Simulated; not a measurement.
# CaO (Fm-3m): Sb_Ca, q = +1, part 2 of 2

One charge state (+1) of a substitutional impurity in CaO (Fm-3m), run in a cell of 54 host atoms with 1 Ca taken out and 1 Sb put in.

Plane-wave PAW DFT, r2SCAN; relaxation and single points of a defect supercell at fixed charge in a uniform background.

So far: The starting structure; Relaxation, r2SCAN.

## Step 3: Single point

Level of this step: plane-wave PAW DFT, r2SCAN; single point of a charged defect supercell on the structure relaxed with r2SCAN; PAW set soft_1.

The relaxed structure is kept and the sampling changed to a 2×2×2 shifted mesh. This run also reports how far each state near the gap is spread.

The sampling is now a 2×2×2 shifted mesh.

Contents of qp1.point/input.yaml:

```yaml
crystal:
  checkpoint: "../qp1.relax.run"
  host: checkpoint
total_charge: 1
basis:
  ecutwfc: 500
  xc_grid: 2
hamiltonian:
  xc: r2scan
  pseudopotentials: { kind: paw, paw: { folder: soft_1 } }
kpoints:
  mp_grid: { grid: [2, 2, 2], shift: [0.5, 0.5, 0.5] }
scf:
  occupations: { method: fermi_dirac, width: 0.01 }
  max_iter: 80
output:
  forces: true
  eigenvalues: true
  charged_corrections:
    epsilon: 3.85
    static_epsilon: 16.67
    defect_position: [0.666667, 0.666667, 0.333333]
  eigenstates: { localisation: true }
  populations: true
  band_densities: [{ bands: [v1, v1] }, { bands: [c1, c1] }]
  write_density: true
  write_potential: true
  volumetric_format: npy
checkpoint:
  read: "../qp1.relax.run"
  write: "../qp1.point.run"
  compress: false
  write_wavefunctions: false
  write_every: 100000
```

The run is started by

```
$ dft run input.yaml --threads 4 --pin off --max-ram 15073MiB --backend cpu --events-out ev --progress --plain --runs-dir out
```

Numbers of over 12 decimals in the logs are rounded to 6 here.

Log:

```text
[...]
crystal.checkpoint: the structure is that of <dir>, a `relax` run, at its step 10: its result, under r2scan at a charge of 1 e; 54 atoms read, 0 with a starting moment; crystal.structure_sha256 for this input is
[...]
Crystal: 54 atoms, lattice volume = 744.345 Å³
Basis set: ecut = 500 eV, 18883 PW (Γ), exchange–correlation on 150×150×150 points (8 copies of the dense FFT grid, shifted against one another)
Bands: 272, of which v1, the nominal top of the filled ones, is band 218 counted from 1 (217 counted from 0)
Symmetry: 1 space group operations
[...]
k-points: 4 of 8 (time reversal used)
[...]
Stability of the state it starts from, as read at its close in the unpolarized treatment: not read negative (Ritz values of 1 − χ₀K, real part plus size of imaginary part, from 1.1 to 1.6, by its mixing steps under no symmetry)
[...]
SCF iter   6: F=-69322.674330 eV  HF=-69322.674330 eV  |F-HF|=7.13e-9  |Δ(HF+E_count)|=   1.43e-7  Δρ=2.46e-6  dr2=3.50e-8  dr2_τ=4.79e-9  ethr=2.29e-11  ⟨swp⟩=20.2  Hψ=9989  notcnv=0
SCF 1 converged in 6 iterations: F = -69322.674330 eV  dr2 = 3.50e-8
[...]
SCF converged after 6 iterations
Free energy (F): -69322.674330 eV
[...]
Internal energy: -69322.674330 eV  (E = F + TS)
E sigma→0 (E₀):  -69322.674330 eV
Fermi energy:    10.471443 eV
[...]
--- Forces (eV/Å), atoms counted from 1 ---
  atom   1  Ca    -0.00153793    -0.00144341    -0.01951919
  atom   2  O     -0.00580368    -0.00620142    -0.00046268
  [... 25 atoms left out ...]
  atom  28  O     -0.01339991    -0.01493855    -0.03808716
  [... 3 atoms left out ...]
  atom  32  O     -0.01360892    -0.03708382    -0.01571488
  atom  33  Ca     0.00002849     0.00083215     0.00024414
  atom  34  O      0.04802872     0.01706631     0.01627076
  [... 9 atoms left out ...]
  atom  44  O     -0.03650263    -0.01391205    -0.01471285
  atom  45  Ca     0.00151768    -0.00002546     0.00079027
  atom  46  O      0.01715943     0.04808198     0.01618741
  [... 2 atoms left out ...]
  atom  49  Ca     0.00140932     0.00133354    -0.00070697
  atom  50  O      0.01694308     0.01686281     0.04716197
  atom  51  Sb    -0.00052351    -0.00103414    -0.00129354
  [... 3 atoms left out ...]
  max |Σ_I F_I| component: 2.49e-2 eV/Å
--- Charged-cell corrections in eV (Makov–Payne, q = +1.000 e, ε = 3.850 of the electrons, 16.670 with the ions) ---
[...]
E_corr1          = +0.595995  (monopole, q²α_M/2εL)
  F Makov-Payne    = n/a  (the rows are of the electrons' constant alone; dft place-levels tells what screens the charge)
[...]
--- Band table (eV) ---
[...]
[... further k-points left out ...]
--- Löwdin populations: 54 sites ---
  site symbol       q [e]
     0     Ca      8.3302
     1      O      7.3645
  [... 25 atoms left out ...]
    27      O      7.2739
  [... 3 atoms left out ...]
    31      O      7.2741
    32     Ca      8.3354
    33      O      7.1766
  [... 9 atoms left out ...]
    43      O      7.2739
    44     Ca      8.3354
    45      O      7.1765
  [... 2 atoms left out ...]
    48     Ca      8.3354
    49      O      7.1766
    50     Sb     13.7478
  [... 3 atoms left out ...]
  spilling = 0.017400 (of n_electrons = 436.000000)
--- Band densities, each state counted as filled ---
  window                                       electrons  max residual (eV)  cut levels
  bands: [v1, v1]                               2.000000             3.1e-9           0
  bands: [c1, c1]                               2.000000             3.3e-5           0
```

Wall time 1.8 min (4 threads of Arm Neoverse V1, shared host); peak memory 4.8 GiB; 6.8 min of CPU time.

Under r2SCAN at a 2×2×2 shifted mesh the largest force component on this structure is 0.05 eV/Å.

From eigenstates.tsv, first k-point; energies on the run's zero. The participation number counts the atoms that a state is spread over, of 54; bands count from 0.

```
spin  band  energy (eV)  occupation  participation  largest share on  share
both   212        7.240        2.00           20.8               O52   0.10
both   213        7.245        2.00           19.8               O20   0.07
both   214        7.357        2.00           23.3               O26   0.08
both   215        7.506        2.00           24.8               O26   0.07
both   216        7.506        2.00           24.8               O26   0.07
both   217        8.770        2.00            8.0              Sb51   0.22
both   218       12.345        0.00           46.4              Ca25   0.03
both   219       12.364        0.00           45.3               Ca1   0.03
both   220       12.364        0.00           45.3              Ca23   0.03
both   221       12.735        0.00           29.7              Sb51   0.12
both   222       12.772        0.00           20.7              Sb51   0.16
```

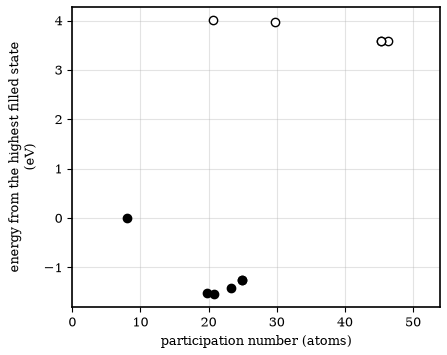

States next to the filling edge at the first k-point: energy against spread. Filled marks are occupied, open marks empty.

Under r2SCAN at the first k-point of a 2×2×2 shifted mesh, the highest filled state is spread over 8 of 54 atoms, and the lowest empty one, 3.58 eV above it, is spread over 46 of 54 atoms.

Valence electrons by atom (Löwdin), nearest atoms first, with the excess over far atoms of the same element, which can also hold differences between inequivalent host sites (the log counts sites from 0):

```
atom  distance from the centre (Å)  electrons  excess
Sb51                          0.13     13.748       -
 O50                          2.25      7.177  -0.188
 O46                          2.26      7.176  -0.188
 O34                          2.26      7.177  -0.188
 O44                          2.49      7.274  -0.090
 O32                          2.49      7.274  -0.090
 O28                          2.50      7.274  -0.090
Ca49                          3.37      8.335   0.002
```

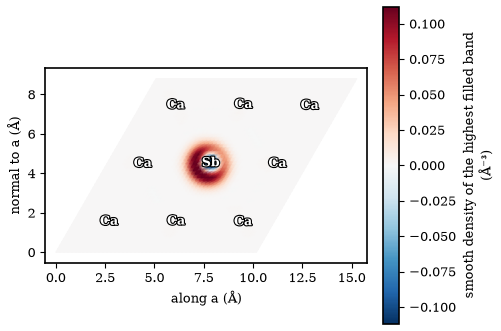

Smooth density of the highest filled band in the ac plane at fractional y = 0.667, through the centre, with atoms of Ca and Sb within 0.45 Å of it.

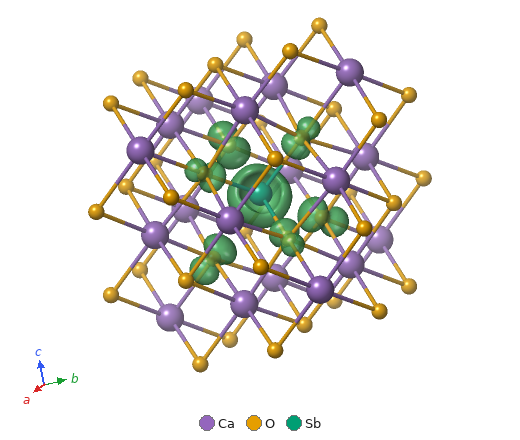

Surfaces of smooth density of the highest filled band = ±0.069 Å⁻³, which hold about 50 % of the integral of its size. The two colours are the two signs. Atoms within 5.5 Å of the centre are drawn.

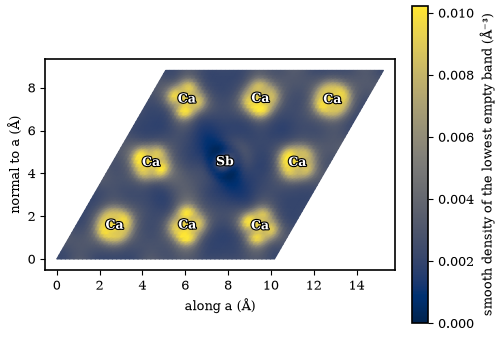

Smooth density of the lowest empty band in the ac plane at fractional y = 0.667, through the centre, with atoms of Ca and Sb within 0.45 Å of it.

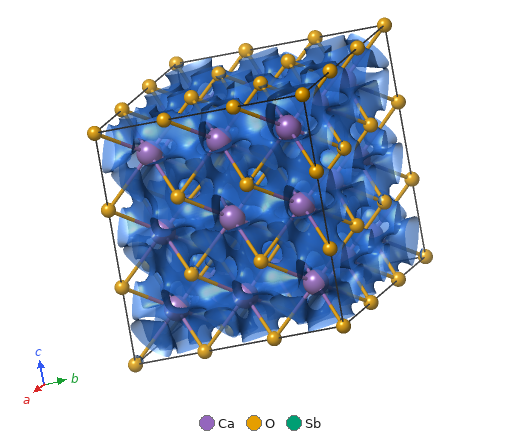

Surface of smooth density of the lowest empty band = 0.0026 Å⁻³, which holds about 70 % of the integral of its size. Bonds to atoms that aren't drawn are left out.

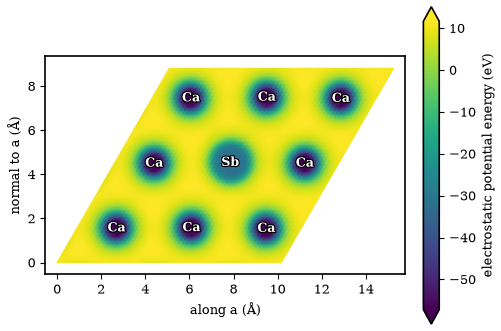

Electrostatic potential energy in the ac plane at fractional y = 0.667, through the centre, with atoms of Ca and Sb within 0.45 Å of it. With pseudopotentials it is smooth inside the atoms' cores, unlike the true potential.

From the caveats of place-levels on the r2SCAN run of this state at a 2×2×2 shifted mesh, each cut to its opening words:

- charge +1: it parts from the run at its places by a charge that spreads by about 3.4 Å along one vector (1.4 Å or more is wide), by its potential at epsilon 3.85, taken [...]
- charge +1: its alignment with the host at atomic sites is doubtful: the cell is too small to show whether the defect's potential has decayed: take a larger one

## Step 4: Summary of results

* charge: +1
* total moment: none, the run has no spin polarisation
* energy gained in the first finished relaxation of this state as set up: 0.88 eV, from the randomly displaced start
* largest displacement from the ideal sites: 0.15 Å
* neighbours of Sb51: O 2.18, O 2.18, O 2.18, O 2.57, O 2.57, O 2.57 Å
* move of Sb51 off its site: 0.14 Å
* highest filled state at the first k-point: spread over 8 of 54 atoms
* lowest empty state at the first k-point: 3.58 eV above it, spread over 46 of 54 atoms

**Reading.** At charge +1 the cell relaxes by 0.88 eV from its start (a figure that depends in part on that start) in its first finished relaxation; after the last one (r2SCAN) atoms stand up to 0.15 Å from the ideal sites; at the first k-point the highest filled state is spread over 8 of 54 atoms and the lowest empty one lies 3.58 eV above it. place-levels (r2SCAN) holds charge +1 at 0 μB, and puts (+2/+1) at 1.27 eV and (+1/0) at 3.80 eV (no change of the lowest state) above the valence top, with a gap of 4.20 eV. The energy fell by 0.881 eV from the randomly displaced start; against the sites as typed, O46 ends farthest off, by 0.15 Å, once the mean shift is taken out. Against a neutral run at the same places, place-levels reads the difference in charge as wide (3.40 Å where it is widest against the cell, wide from 1.44 Å); the carrier so read can be that of either run. Limits: r2SCAN makes the gap too small and tends to spread out bound carriers; spin–orbit coupling, which can matter with heavy atoms, is left out.

[Logs are printed without paths, hosts, clocks, repeated set-up lines and the standing remarks that a program may print on its own settings, such as how far it seeks lower states.]

[Hosts, paths, dates, database ids (printed as entryN), source tags and the programs' standing remarks are cut or masked in the printed files.]

[A defect's name tells the site on which it was built; relaxed atoms can leave that site.]

[For some hosts the program warned that the k-mesh of the response run may be too coarse for force constants and the static dielectric constant; such warnings are not shown here.]
